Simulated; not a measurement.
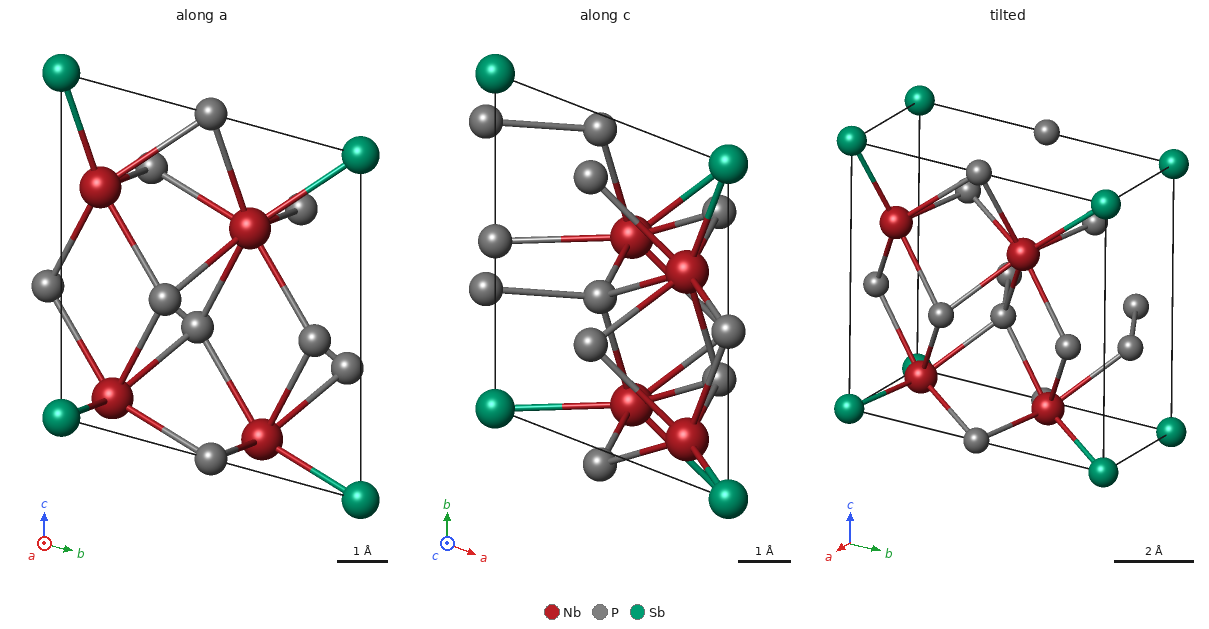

Crystal structure, ball-and-stick style, seen along the a axis, along the c axis and slightly off an axis. The parallelepiped is the unit cell.

Explain the picture.

- The stoichiometry is Nb$_{4}$SbP$_{7}$.
- All rotations and mirrors are lost; the group is P1.
- It has 12 atoms to the cell (4 Nb, 1 Sb, 7 P).

The structure was taken from a structure listed in the Materials Project, with elements exchanged, so it need not be a known form of the compound. Earlier steps of the study may have refined or changed the cell and positions. It was set up as input for a calculation with the program.

Timing: the PBE cell relaxation behind this was stopped at its time limit after 5.8 min of wall time on 2 threads of Intel Xeon at 2.5 GHz (Skylake/Cascade Lake). Shared host; development build.
